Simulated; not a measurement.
**The hydrogen on a lattice site H_C in SiC (P6_3mc) at charge 0**

One charge state (0) of a hydrogen on a lattice site in SiC (P6_3mc), run in a cell of 108 host atoms with 1 C taken out and 1 H put in.

Main program and level: unnamed code; plane-wave PAW DFT, r2SCAN; relaxation and single points of a defect supercell.

## Step 1: The starting structure

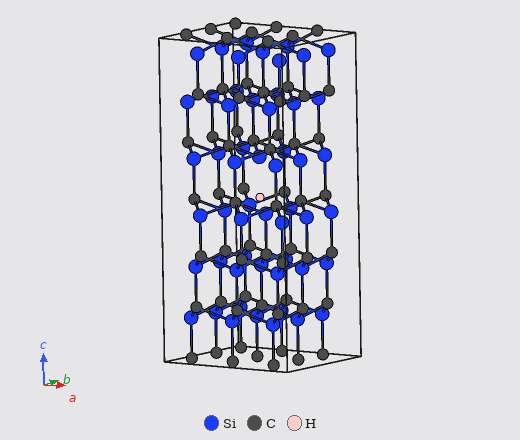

Start, viewed from a free direction; silicon blue, carbon dark grey, hydrogen pink. Bonds to atoms that aren't drawn are left out. Some periodic images of atoms are drawn too.

The cell holds 108 atoms: 54 Si, 53 C and 1 H. Cell: a = 9.236 Å, b = 9.236 Å, c = 15.108 Å, α = 90.0°, β = 90.0°, γ = 120.0°. It derives from SiC (space group P6_3mc). Nearest the centre at fractional (0.556, 0.444, 0.542): H59 at 0.00 Å, Si89 at 1.89 Å, Si53 at 1.89 Å, Si101 at 1.89 Å, Si51 at 1.89 Å, C23 at 3.08 Å, C47 at 3.08 Å, C11 at 3.08 Å.

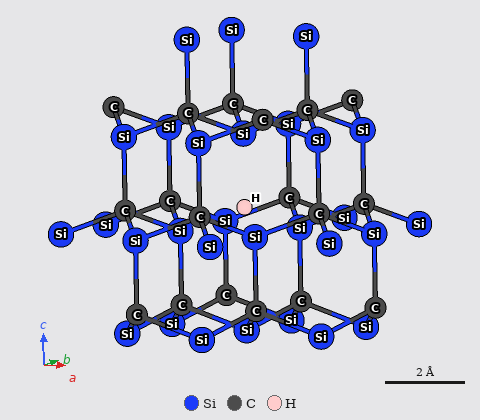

The atoms within 5 Å of the centre.

Screening for the image-charge correction: ε∞ = (7.09, 7.09, 7.35), ε0 = (10.43, 10.43, 10.95), computed on the host (DFPT, PBEsol, on the r2SCAN cell), and a cell off the functional's own equilibrium shifts the ionic part.

The cell's shortest repeat is 9.2 Å.

The run is spin-polarised, with the moment locked to 1 μB.

## Step 2: Geometry, r2SCAN

Each atom starts 0.05 Å or so off its site in a random direction: a symmetric start keeps its symmetry, and would miss off-centre moves and Jahn–Teller distortions. Forces are taken at one point at (¼, ¼, ¼). The electron count is odd, so at least one spin is unpaired; this run locks the moment at 1 μB.

Contents of q0_M1.relax/input.yaml:

```yaml
crystal:
  lattice:
    - [9.23599493, 0.0, 0.0]
    - [-4.61799746, 7.99860624, 0.0]
    - [0.0, 0.0, 15.1078644]
  atoms:
    - { symbol: Si, position: [0.11111111, 0.22222222, 0.8329854] }
    - { symbol: Si, position: [0.22222222, 0.11111111, 0.3329854] }
    - { symbol: Si, position: [0.22222222, 0.11111111, 0.66650102] }
[... 1 atom line left out ...]
    - { symbol: Si, position: [0.0, 0.0, 0.49972248] }
[... 3 atom lines left out ...]
    - { symbol: C, position: [0.11111111, 0.22222222, 0.70799668] }
[... 1 atom line left out ...]
    - { symbol: C, position: [0.22222222, 0.11111111, 0.54152848] }
[... 2 atom lines left out ...]
    - { symbol: Si, position: [0.22222222, 0.44444444, 0.3329854] }
    - { symbol: Si, position: [0.22222222, 0.44444444, 0.66650102] }
[... 1 atom line left out ...]
    - { symbol: Si, position: [0.0, 0.33333333, 0.49972248] }
[... 5 atom lines left out ...]
    - { symbol: C, position: [0.22222222, 0.44444444, 0.54152848] }
[... 5 atom lines left out ...]
    - { symbol: Si, position: [0.0, 0.66666667, 0.49972248] }
[... 2 atom lines left out ...]
    - { symbol: C, position: [0.0, 0.66666667, 0.37436694] }
[... 4 atom lines left out ...]
    - { symbol: Si, position: [0.44444444, 0.22222222, 0.8329854] }
    - { symbol: Si, position: [0.55555556, 0.11111111, 0.3329854] }
    - { symbol: Si, position: [0.55555556, 0.11111111, 0.66650102] }
[... 1 atom line left out ...]
    - { symbol: Si, position: [0.33333333, 0.0, 0.49972248] }
[... 2 atom lines left out ...]
    - { symbol: C, position: [0.33333333, 0.0, 0.37436694] }
    - { symbol: C, position: [0.44444444, 0.22222222, 0.70799668] }
[... 1 atom line left out ...]
    - { symbol: C, position: [0.55555556, 0.11111111, 0.54152848] }
[... 1 atom line left out ...]
    - { symbol: Si, position: [0.44444444, 0.55555556, 0.8329854] }
    - { symbol: Si, position: [0.55555556, 0.44444444, 0.3329854] }
    - { symbol: Si, position: [0.55555556, 0.44444444, 0.66650102] }
[... 1 atom line left out ...]
    - { symbol: Si, position: [0.33333333, 0.33333333, 0.49972248] }
[... 2 atom lines left out ...]
    - { symbol: C, position: [0.33333333, 0.33333333, 0.37436694] }
    - { symbol: C, position: [0.44444444, 0.55555556, 0.70799668] }
[... 1 atom line left out ...]
    - { symbol: H, position: [0.55555556, 0.44444444, 0.54152848] }
[... 2 atom lines left out ...]
    - { symbol: Si, position: [0.55555556, 0.77777778, 0.3329854] }
    - { symbol: Si, position: [0.55555556, 0.77777778, 0.66650102] }
[... 1 atom line left out ...]
    - { symbol: Si, position: [0.33333333, 0.66666667, 0.49972248] }
[... 2 atom lines left out ...]
    - { symbol: C, position: [0.33333333, 0.66666667, 0.37436694] }
[... 2 atom lines left out ...]
    - { symbol: C, position: [0.55555556, 0.77777778, 0.54152848] }
[... 5 atom lines left out ...]
    - { symbol: Si, position: [0.66666667, 0.0, 0.49972248] }
[... 3 atom lines left out ...]
    - { symbol: C, position: [0.77777778, 0.22222222, 0.70799668] }
[... 3 atom lines left out ...]
    - { symbol: Si, position: [0.77777778, 0.55555556, 0.8329854] }
    - { symbol: Si, position: [0.88888889, 0.44444444, 0.3329854] }
    - { symbol: Si, position: [0.88888889, 0.44444444, 0.66650102] }
[... 1 atom line left out ...]
    - { symbol: Si, position: [0.66666667, 0.33333333, 0.49972248] }
[... 2 atom lines left out ...]
    - { symbol: C, position: [0.66666667, 0.33333333, 0.37436694] }
    - { symbol: C, position: [0.77777778, 0.55555556, 0.70799668] }
[... 1 atom line left out ...]
    - { symbol: C, position: [0.88888889, 0.44444444, 0.54152848] }
[... 2 atom lines left out ...]
    - { symbol: Si, position: [0.88888889, 0.77777778, 0.3329854] }
    - { symbol: Si, position: [0.88888889, 0.77777778, 0.66650102] }
[... 1 atom line left out ...]
    - { symbol: Si, position: [0.66666667, 0.66666667, 0.49972248] }
[... 2 atom lines left out ...]
    - { symbol: C, position: [0.66666667, 0.66666667, 0.37436694] }
    - { symbol: C, position: [0.77777778, 0.88888889, 0.70799668] }
[... 1 atom line left out ...]
    - { symbol: C, position: [0.88888889, 0.77777778, 0.54152848] }
    - { symbol: C, position: [0.77777778, 0.88888889, 0.04152848] }
  host:
    repeats: [3, 3, 1]
    atoms:
      - { symbol: Si, position: [0.33333333, 0.66666667, 0.8329854] }
      - { symbol: Si, position: [0.66666667, 0.33333333, 0.3329854] }
      # ... 10 more atoms of the perfect host
basis:
  ecutwfc: 500
  xc_grid: 2
hamiltonian:
  xc: r2scan
  pseudopotentials: { kind: paw, paw: { folder: soft_1 } }
kpoints:
  mp_grid: { grid: [1, 1, 1], shift: [0.25, 0.25, 0.25] }
magnetization:
  spin_polarized: true
  initial_magnetization: 1
  spin_locking: { lock_magnetization: hard }
scf:
  occupations: { method: fixed }
  max_iter: 100
output:
  forces: true
  charged_corrections:
    epsilon: [7.09, 7.09, 7.35]
    static_epsilon: [10.43, 10.43, 10.95]
    defect_position: [0.555556, 0.444444, 0.541528]
relax:
  f_tol: 0.02
  max_steps: 80
  random_displacement: { amplitude: 0.05, seed: 4018 }
checkpoint:
  write: "../q0_M1.relax.run"
  compress: false
  write_wavefunctions: true
  write_every: 100000
```

Run with:

```console
$ dft run input.yaml --threads 4 --pin off --max-ram 15073MiB --backend cpu --events-out ev --progress --plain --runs-dir out
```

Numbers of over 12 decimals in the logs are rounded to 6 here.

Log:

```text
[... repeated set-up lines and file paths are left out, and long positions are rounded to six places ...]
Warning: This run holds its total moment fixed (magnetization.spin_locking.lock_magnetization: hard) and mixes its density by anderson or broyden (scf.mixing.algorithm, typed or taken by auto). [...]
Engine: dft, aarch64-unknown-linux-gnu
Pseudopotentials: kind: paw
Pseudopotential: Si, paw, valence charge 4, recommended cutoff 500 eV (meta_gga), soft_1/Si.paw
Pseudopotential: C, paw, valence charge 4, recommended cutoff 500 eV (meta_gga), soft_1/C.paw
Pseudopotential: H, paw, valence charge 1, recommended cutoff 500 eV (meta_gga), soft_1/H.paw
Functional definition: r2SCAN
  parameter k0 = 0.174
  parameter k1 = 0.065
  parameter a1 = 4.9479
  exchange = r2scan_x(k0 = k0, k1 = k1, a1 = a1)
  correlation = r2scan_c
Crystal: 108 atoms, lattice volume = 1116.095 Å³
Basis set: ecut = 500 eV, 28399 PW (Γ), exchange–correlation on 144×144×240 points (8 copies of the dense FFT grid, shifted against one another)
Bands: 323, of which v1, the nominal top of the filled ones, is band 215 counted from 1 (214 counted from 0)
Symmetry: 1 space group operations
k-points: 1
Non-local potential: Si, projectors of the file, l = 0: 2, l = 1: 2, l = 2: 1
Non-local potential: C, projectors of the file, l = 0: 2, l = 1: 2, l = 2: 1
Non-local potential: H, projectors of the file, l = 0: 2, l = 1: 1
PAW form: soft (Blöchl's): semilocal exchange-correlation on the pseudo side does not see the compensation charge
PAW frozen core: Si, regenerated for the run's functional (the file was generated under x = pbe(κ = 0.804, μ = 0.219515), c = pbe(β = 0.066725))
PAW frozen core: C, regenerated for the run's functional (the file was generated under x = pbe(κ = 0.804, μ = 0.219515), c = pbe(β = 0.066725))
PAW one-centre angular grid: Si, 302 points (default); XC on 160 Gauss nodes
PAW one-centre angular grid: C, 302 points (default); XC on 219 of its mesh's 2255 points in the sphere
PAW one-centre angular grid: H, 302 points (default); XC on 160 Gauss nodes
Initial density: superposition of atomic densities (chi_scale 0.1, normalization cell)
Starting moments: Σ|m| = 1 μB on 108 of 108 sites
Initial wavefunctions: pseudopotential atomic-orbital guess
Functional: x = r2scan, c = r2scan; τ floored in thin density (d = 2e-4 eV/Å³)
SCF iter   1: F=—  HF=-47962.798160 eV  |F-HF|=—  |Δ(HF+E_count)|=         —  Δρ=7.17e-2 (↑7.13e-2 ↓7.17e-2)  dr2=2.85e2  dr2_τ=7.37e0  dr2_m=3.86e-2  M=1.000 μB ∫|m|=1.007 μB  β_m=1.20  ethr=3.10e-3  ⟨swp⟩=5.0  Hψ=2212  notcnv=0  defer=210
preconditioner: auto → Resta (q_TF=auto, 2.326 Å⁻¹)  ε∞=3.8  [insulator: Δε(μ)=0.185 eV  Ē_g=13.694 eV  n_scr=244 (ndim 8)  ℏωp=23.0 eV  f_vac=0.000  ε∞_Penn≈3.8]
spin=Collinear: Resta preconditioning applied to the charge; magnetization (m = ρ↑ − ρ↓) channel mixes plain (no charge-response kernel on spin).
SCF iter   2: F=—  HF=-47906.717812 eV  |F-HF|=—  |Δ(HF+E_count)|=    5.61e1  Δρ=4.14e-2 (↑4.14e-2 ↓4.13e-2)  dr2=9.20e1  dr2_τ=3.88e-1  dr2_m=5.44e-3  M=1.000 μB ∫|m|=1.217 μB  β_m=1.20  ethr=3.10e-3  ⟨swp⟩=3.0  Hψ=1107  notcnv=0  defer=212  κ⁻¹=1.0e0(r=1)
SCF iter   3: F=—  HF=-47889.772359 eV  |F-HF|=—  |Δ(HF+E_count)|=    1.69e1  Δρ=1.57e-2 (↑1.57e-2 ↓1.57e-2)  dr2=7.63e0  dr2_τ=3.46e-2  dr2_m=1.72e-2  M=1.000 μB ∫|m|=1.872 μB  β_m=1.20  ethr=3.10e-3  ⟨swp⟩=3.0  Hψ=1105  notcnv=0  defer=212  κ⁻¹=6.1e-2(r=2)
SCF iter   4: F=—  HF=-47890.641450 eV  |F-HF|=—  |Δ(HF+E_count)|=   8.69e-1  Δρ=1.04e-2 (↑1.04e-2 ↓1.04e-2)  dr2=2.84e0  dr2_τ=1.48e-2  dr2_m=1.85e-3  M=1.000 μB ∫|m|=2.208 μB  β_m=1.20  ethr=1.78e-3  ⟨swp⟩=3.0  Hψ=992  notcnv=0  defer=213  κ⁻¹=3.5e-3(r=3)
SCF iter   5: F=—  HF=-47891.044802 eV  |F-HF|=—  |Δ(HF+E_count)|=   4.03e-1  Δρ=1.62e-3 (↑1.60e-3 ↓1.62e-3)  dr2=6.22e-2  dr2_τ=1.12e-3  dr2_m=1.07e-2  M=1.000 μB ∫|m|=2.387 μB  β_m=1.20  ethr=6.61e-4  ⟨swp⟩=3.0  Hψ=773  notcnv=0  defer=212  κ⁻¹=2.4e-4(r=4)
SCF iter   6: F=—  HF=-47891.115758 eV  |F-HF|=—  |Δ(HF+E_count)|=   7.10e-2  Δρ=8.08e-4 (↑7.84e-4 ↓8.08e-4)  dr2=2.44e-2  dr2_τ=1.29e-4  dr2_m=1.86e-4  M=1.000 μB ∫|m|=2.247 μB  β_m=1.20  ethr=1.45e-5  ⟨swp⟩=5.0  Hψ=1208  notcnv=0  defer=213  κ⁻¹=1.0e-4(r=5)
SCF iter   7: F=—  HF=-47891.119704 eV  |F-HF|=—  |Δ(HF+E_count)|=   3.95e-3  Δρ=4.89e-4 (↑4.89e-4 ↓4.89e-4)  dr2=6.16e-3  dr2_τ=5.65e-5  dr2_m=3.22e-5  M=1.000 μB ∫|m|=2.231 μB  β_m=1.20  ethr=5.69e-6  ⟨swp⟩=3.0  Hψ=992  notcnv=0  defer=213  κ⁻¹=2.2e-5(r=6)
SCF iter   8: F=—  HF=-47891.121225 eV  |F-HF|=—  |Δ(HF+E_count)|=   1.52e-3  Δρ=2.23e-4 (↑2.23e-4 ↓2.10e-4)  dr2=1.43e-3  dr2_τ=6.75e-6  dr2_m=3.33e-5  M=1.000 μB ∫|m|=2.231 μB  β_m=1.20  ethr=1.44e-6  ⟨swp⟩=3.0  Hψ=774  notcnv=0  defer=213  κ⁻¹=2.7e-6(r=7)
SCF iter   9: F=—  HF=-47891.122040 eV  |F-HF|=—  |Δ(HF+E_count)|=   8.15e-4  Δρ=7.65e-5 (↑7.65e-5 ↓6.65e-5)  dr2=1.98e-4  dr2_τ=8.28e-7  dr2_m=9.25e-6  M=1.000 μB ∫|m|=2.238 μB  β_m=1.20  ethr=3.33e-7  ⟨swp⟩=3.0  Hψ=1200  notcnv=0  defer=213  κ⁻¹=7.5e-7(r=8)
[...]
relax step  11: F+E_penalty+E_count = -47895.53172913 eV  Δ(F+E_penalty+E_count) = -9.259e-2 eV  max|allowed force component| = 1.894e-1 eV/Å  Δτ_max = 0.2000 Å  (7 SCF iters, dr2 threshold 9.63e-5 eV, accepted)
relax step  12: F+E_penalty+E_count = -47895.53988437 eV  Δ(F+E_penalty+E_count) = -8.155e-3 eV  max|allowed force component| = 1.557e-1 eV/Å  Δτ_max = 0.0549 Å  (8 SCF iters, dr2 threshold 6.69e-6 eV, accepted)
relax step  13: F+E_penalty+E_count = -47895.54473306 eV  Δ(F+E_penalty+E_count) = -4.849e-3 eV  max|allowed force component| = 4.672e-2 eV/Å  Δτ_max = 0.0147 Å  (6 SCF iters, dr2 threshold 4.52e-6 eV, accepted)
[...]
relax step  14: F+E_penalty+E_count = -47895.54518110 eV  Δ(F+E_penalty+E_count) = -4.480e-4 eV  max|allowed force component| = 1.196e-2 eV/Å  Δτ_max = 0.0038 Å  (8 SCF iters, accepted)
NSCF: frozen V_eff on 1 k-points
the band table was solved once a step of the walk had ended and its energy, with any forces and stress, was formed, with the checks that follow a solve (3419 applications of the Hamiltonian). They found nothing against the state; [...]
iter 1 solved again at ethr=1.02e-12 eV; its pass at ethr=3.10e-3 eV (dr2=4.37e-9 eV) is discarded
SCF iter   1: F=—  HF=-47895.545181 eV  |F-HF|=—  |Δ(HF+E_count)|=         —  Δρ=3.71e-7 (↑3.60e-7 ↓3.71e-7)  dr2=4.36e-9  dr2_τ=2.38e-11  dr2_m=4.85e-11  M=1.000 μB ∫|m|=1.182 μB  β_m=1.20  ethr=1.02e-12  ⟨swp⟩=3.0  Hψ=2368  notcnv=0
SCF iter   2: F=-47895.545181 eV  HF=-47895.545181 eV  |F-HF|=1.46e-9  |Δ(HF+E_count)|=   1.16e-9  Δρ=2.67e-7 (↑2.67e-7 ↓2.67e-7)  dr2=2.25e-9  dr2_τ=1.13e-11  dr2_m=2.62e-12  M=1.000 μB ∫|m|=1.182 μB  ethr=1.02e-12  ⟨swp⟩=2.0  Hψ=977  notcnv=0
SCF 15 converged in 2 iterations: F = -47895.545181 eV  dr2 = 2.25e-9
NSCF: frozen V_eff on 1 k-points
the band table was solved once a step of the walk had ended and its energy, with any forces and stress, was formed, with the checks that follow a solve (2094 applications of the Hamiltonian). They found nothing against the state; [...]
SCF converged after 2 iterations
Stability not checked: this state was not tested for a lower state beside it, because the mixer in use, unlike msr1, does not test its closes by its own steps (another_mixer; see scf.mixing.algorithm and scf.lower_state_search)
Magnetization: 1.0000 μB (215.0000 up, 214.0000 down)
Absolute magnetization: 1.1855 μB (∫|ρ↑−ρ↓|, with the PAW one-centre terms)
Spin contamination: 0.0087 ħ² per cell (⟨S²⟩ above its minimum at these occupations)
Per-site moments (μB) at R_I (Å): [(-4.32954854554076e-5, 0.776919), (0.000994356, 0.773069), (0.000350771, 0.775078), [... 105 left out ...]
Free energy (F): -47895.545181 eV
Harris-Foulkes:  -47895.545181 eV  (|F-HF|=1.46e-9)
Internal energy: -47895.545181 eV  (E = F + TS)
E sigma→0 (E₀):  -47895.545181 eV
Fermi energy:    10.482933 (↑ 10.482933, ↓ 9.675383) eV
--- Per-component energies (eV) ---
  E_band       = 1339.048992
  E_kinetic    = 7130.769133
  E_local      = -5151.174347  (includes V_loc(G=0)·N_el)
  E_nonlocal   = 2357.731735
  E_hartree    = 1757.048506
  E_xc         = -5438.354320
  E_vxc        = -6308.402965  (∫ρ·V_xc dr)
  E_paw        = -33372.961353  (= ΣΔE_a)
  E_vpaw       = -497.278569  (= ΣTr[D̂ρ^β])
  E_aug_tail   = 0.000723  (compensation charges beyond the density's cutoff)
  E_vtau       = 293.306249  (kinetic-family band-sum trace: ∫τ·v_τ [+ j·A + Jᵃ·Aᵃ] dr)
  E_ewald      = -15173.164855
  E_core_change = -5.440403  (= ΣΔE_core)
  E_smearing   = -0.000000  (= −TS)
  E_closure    = 0.000000  (closes the sum)
  Σ components = -47895.545181   (vs F -47895.545181, Δ=0.00e0)
--- Forces (eV/Å), atoms counted from 1 ---
  atom   1  Si    -0.00281912     0.00019594    -0.00165023
  atom   2  Si    -0.00577301    -0.00138056    -0.00231723
  [... 8 atoms left out ...]
  atom  11  C      0.00209721    -0.00122970    -0.00094897
  [... 11 atoms left out ...]
  atom  23  C      0.00002675    -0.00028316    -0.00756870
  [... 23 atoms left out ...]
  atom  47  C     -0.00131670     0.00436673    -0.00657733
  [... 3 atoms left out ...]
  atom  51  Si    -0.00311965    -0.00329274    -0.00371875
  [... 1 atom left out ...]
  atom  53  Si     0.00113355    -0.00322127     0.00830286
  [... 5 atoms left out ...]
  atom  59  H      0.00246491    -0.00126109    -0.00880150
  [... 11 atoms left out ...]
  atom  71  C     -0.00106906     0.00153263    -0.01115681
  [... 17 atoms left out ...]
  atom  89  Si    -0.01145788    -0.01190550     0.00889491
  [... 11 atoms left out ...]
  atom 101  Si     0.00435066     0.00213546     0.00182258
  [... 5 atoms left out ...]
  atom 107  C      0.00030613     0.00167053    -0.00515177
  [... 1 atom left out ...]
  max |Σ_I F_I| component: 5.71e-2 eV/Å
--- Band table (eV) ---
  k-point 0 ↑: bands = ["-6.4848", "-6.2109", "-6.0195", "-5.9691", [... 315 left out ...] "18.0372", "18.0760", "18.0862", "18.1255"]
  k-point 0 ↓: bands = ["-6.4757", "-6.2004", "-6.0126", "-5.9593", [... 315 left out ...] "18.0492", "18.0858", "18.1088", "18.1417"]
--- Relaxed structure (14 steps of the walk, 14 accepted, 0 SCFs on fresh bases) ---
  F+E_penalty+E_count = -47895.54518110 eV   max|allowed force component| = 1.196e-2 eV/Å
  atoms:
    - { symbol: Si, position: [0.113505, 0.220329, 0.832682] }
    - { symbol: Si, position: [0.220135, 0.111170, 0.331964] }
    [... 8 atoms left out ...]
    - { symbol: C, position: [0.222126, 0.112275, 0.541344] }
    [... 11 atoms left out ...]
    - { symbol: C, position: [0.218248, 0.445151, 0.540911] }
    [... 23 atoms left out ...]
    - { symbol: C, position: [0.554476, 0.108911, 0.543699] }
    [... 3 atoms left out ...]
    - { symbol: Si, position: [0.568812, 0.431936, 0.660948] }
    [... 1 atom left out ...]
    - { symbol: Si, position: [0.320476, 0.330506, 0.495487] }
    [... 5 atoms left out ...]
    - { symbol: H, position: [0.507953, 0.491836, 0.505025] }
    [... 11 atoms left out ...]
    - { symbol: C, position: [0.555276, 0.782143, 0.540975] }
    [... 17 atoms left out ...]
    - { symbol: Si, position: [0.663370, 0.337301, 0.513824] }
    [... 11 atoms left out ...]
    - { symbol: Si, position: [0.669929, 0.679780, 0.495710] }
    [... 5 atoms left out ...]
    - { symbol: C, position: [0.888330, 0.778471, 0.541416] }
    [... 1 atom left out ...]
```

Run time: 14 min. Hardware: 4 threads of Arm Neoverse V2, shared host; peak memory 5.2 GiB.

Step by step:

```
step  energy less that of the first step (eV)  largest force component (eV/Å)
   1                                   0.0000                          2.0999
   2                                  -2.4975                          1.1329
   3                                  -3.3856                          0.7079
   4                                  -3.5966                          0.7864
   5                                  -3.9251                          0.9570
   6                                  -4.0727                          1.5039
   7                                  -4.1845                          0.3317
   8                                  -4.2117                          0.3152
   9                                  -4.2657                          0.6200
  10                                  -4.3168                          0.4386
  11                                  -4.4094                          0.1894
  12                                  -4.4176                          0.1557
  13                                  -4.4224                          0.0467
  14                                  -4.4229                          0.0120
```

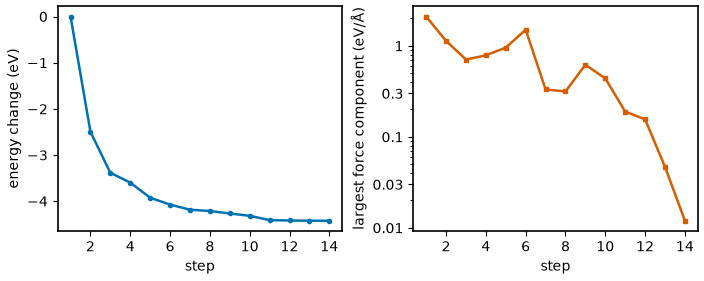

Energy and largest force along the relaxation.

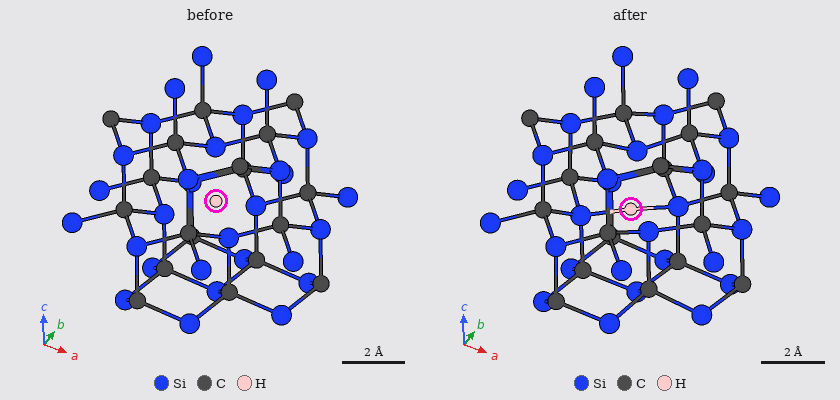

Before and after: the atoms that start within 5 Å of the centre. H59, which moves most, is ringed if it is among them.

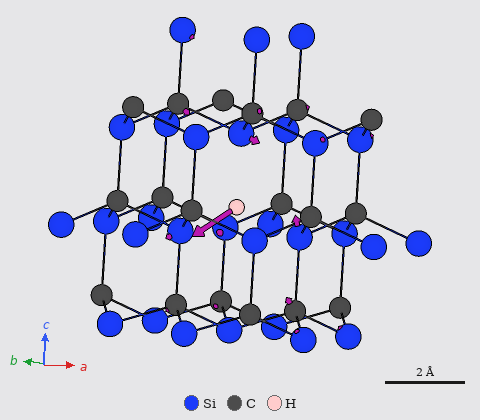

Displacements in the relaxation from the typed sites near the centre, exaggerated, the mean shift taken out; the longest in the cell stands for 0.94 Å.

The atoms that moved most (Å, from the sites as typed, ahead of the random displacement, the mean shift of all atoms taken out):

```
 atom      dx      dy      dz  length
  H59  -0.661   0.379  -0.548   0.938
 Si89  -0.052   0.031   0.217   0.225
 Si51   0.177  -0.101  -0.080   0.219
  C92  -0.080   0.046   0.119   0.151
  C57   0.100  -0.057  -0.092   0.147
 Si53  -0.109  -0.023  -0.060   0.126
Si101  -0.033   0.104  -0.057   0.123
 Si49   0.062  -0.036  -0.042   0.083
```

The largest force component ends at 0.0120 eV/Å, within the tolerance of 0.02 eV/Å. The energy fell by 4.42 eV, counted from the randomly displaced start.

Neighbours of H59 at the end:

```
 atom  distance (Å)
 Si53         1.631
Si101         1.635
 Si89         2.483
 Si51         2.546
  C23         2.547
  C71         2.550
  C56         2.558
 C104         2.559
```

(Part 1 of 2 ends here.)

[Logs are printed without paths, hosts, clocks, repeated set-up lines and the standing remarks that a program may print on its own settings, such as how far it seeks lower states.]

[Hosts, paths, dates, database ids (printed as entryN), source tags and the programs' standing remarks are cut or masked in the printed files.]

[A defect's name tells the site on which it was built; relaxed atoms can leave that site.]

[For some hosts the program warned that the k-mesh of the response run may be too coarse for force constants and the static dielectric constant; such warnings are not shown here.]
